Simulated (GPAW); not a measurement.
ZrSe2 (P-3m1), treated twice.

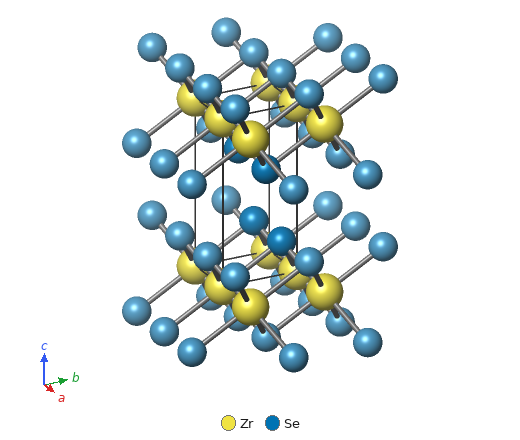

The structure (zirconium yellow, selenium blue). 2×1×1 cells are drawn. Some periodic images of atoms are drawn too.

The database entry behind the starting cell differs from later determinations by our own check (c about 0.8 % long), so it need not match the best structure at ambient conditions.

It takes space group P-3m1 (No. 164, trigonal). The conventional cell has a = 3.798 Å, b = 3.798 Å, c = 6.192 Å, α = 90.00°, β = 90.00°, γ = 120.00°. Nearest to Zr lie 6 Se at 2.68 Å. Nearest to Se lie 3 Zr at 2.68 Å. Farther neighbours and most contacts between anions are not listed.

```cif
data_structure
_symmetry_space_group_name_H-M 'P 1'
_symmetry_Int_Tables_number 1
_cell_length_a 3.7980
_cell_length_b 3.7980
_cell_length_c 6.1920
_cell_angle_alpha 90.000
_cell_angle_beta 90.000
_cell_angle_gamma 120.000
_cell_volume 77.35
loop_
_atom_site_label
_atom_site_type_symbol
_atom_site_fract_x
_atom_site_fract_y
_atom_site_fract_z
_atom_site_occupancy
Zr1 Zr 0.00000 0.00000 0.00000 1
Se2 Se 0.33333 0.66667 0.25000 1
Se3 Se 0.66667 0.33333 0.75000 1
```

The cell and positions come from the Crystallography Open Database and are kept as given unless a step says otherwise.

The first (GPAW, G0W0 on LDA, PAW, 6×6×4 mesh, 175 bands, screening to 100 eV, Godby-Needs plasmon pole) moved the gap on the mesh from 0.29 eV to 1.13 eV.

**Question.** What gap does the second give (GPAW, G0W0 on LDA, PAW, 6×6×4 mesh, 175 bands, screening to 100 eV, full frequency, Hilbert transform)?

1.13 eV, that is +0.0004 eV from the first. These two treatments agree here; that need not hold for other pole counts or grids.

These stock PAW sets were not made for GW; the filled d or f shell of Se lies in the frozen core, which bears on start and correction.

In the G0W0 run levels were corrected at 2 k points alone, so a gap called «on the mesh» is the least over those, and an edge elsewhere would be missed.

Measured cost of this study's runs, whether or not they are used above (GPAW, LDA, ZrSe2, 3 atoms, k-mesh 6×6×4, cutoff 450 eV), all on 8 MPI ranks of Intel Xeon Platinum 8259CL at 2.50GHz (Skylake/Cascade Lake), shared host:

| run | bands | screening cutoff | frequencies | wall time |
| --- | --- | --- | --- | --- |
| states at fixed density | 185 | – | – | 21 s |
| G0W0 | 175 | 100 eV | plasmon pole | 2.8 min |
| G0W0 | 175 | 100 eV | full frequency | 5 min |

Each time is that of one step. Some steps read the files of earlier runs, which need not all be listed here.

[Paths, hosts, dates, memory and timing lines, banners, echoed tables and standing remarks are left out of the program output.]

[Logs are printed without paths, hosts, clocks, repeated set-up lines and the standing remarks that a program may print on its own settings, such as how far it seeks lower states.]

[Runs of the session that timed out or met a known fault of the program may be left out.]

[Hosts, paths, dates, database ids (printed as entryN), source tags and the programs' standing remarks are cut or masked in the printed files.]
